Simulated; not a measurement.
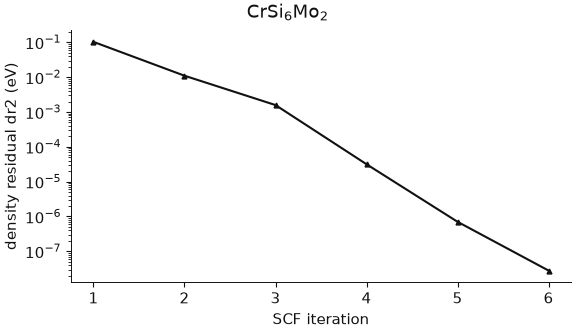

The plot shows the SCF iterations of a calculation: density residual dr2. The starting density is a sum of atomic densities corrected by a trained network.

CrSi₆Mo₂ (9 atoms in the cell), run with an electronic-structure code.

```
crystal:
  lattice:
    - [2.269224481, -3.9660295539, 0.0]
    - [2.269224481, 3.9660295539, 0.0]
    - [0.0, 0.0, 6.5240695035]
  atoms:
    - { symbol: Cr, position: [0.5, 0.5, 0.5] }
    - { symbol: Si, position: [0.1693976074, 0.3310506326, 0.172264548] }
    - { symbol: Si, position: [0.8378199998, 0.1621800002, 0.5] }
    - { symbol: Si, position: [0.3310506326, 0.1693976074, 0.827735452] }
    - { symbol: Si, position: [0.8306023926, 0.6689493674, 0.172264548] }
    - { symbol: Si, position: [0.1621800002, 0.8378199998, 0.5] }
    - { symbol: Si, position: [0.6689493674, 0.8306023926, 0.827735452] }
    - { symbol: Mo, position: [0.0, 0.5, 0.8317134084] }
    - { symbol: Mo, position: [0.5, 0.0, 0.1682865916] }
basis:
  ecutwfc: 420
kpoints:
  mp_grid: { grid: [10, 9, 7] }
hamiltonian:
  xc: pbe
scf:
  occupations: { method: gaussian, width: 0.01 }
  max_iter: 75
output:
  forces: true
  eigenvalues: true
  stress: true
```

Run as:
```bash
dft run input.yaml --threads 4 --pin off --max-ram 8192MiB --backend cpu --events-out ev --progress --plain --runs-dir out
```

Question: Was self-consistency reached?

Answer: The run converged; it took 6 iterations. The residual falls at every step. From the first spectrum the program read the system as an insulator and chose the Resta preconditioner.

Question: What is the residual at the start and at the end?

Answer: It starts near 0.1 and ends near 3 × 10⁻⁸ eV.

Question: Is anything amiss with this input?

Answer: The input holds an odd setting (a mesh that breaks the symmetry). The SCF closed; whether the result suffers can't be told from this run alone.

Timing: the run behind this (9 atoms in its input) took 19 s (wall time) on 4 threads of Intel Xeon Platinum 8259CL (Skylake/Cascade Lake), with a peak memory of 0.97 GiB. The host was shared with other jobs. The program was a development build.
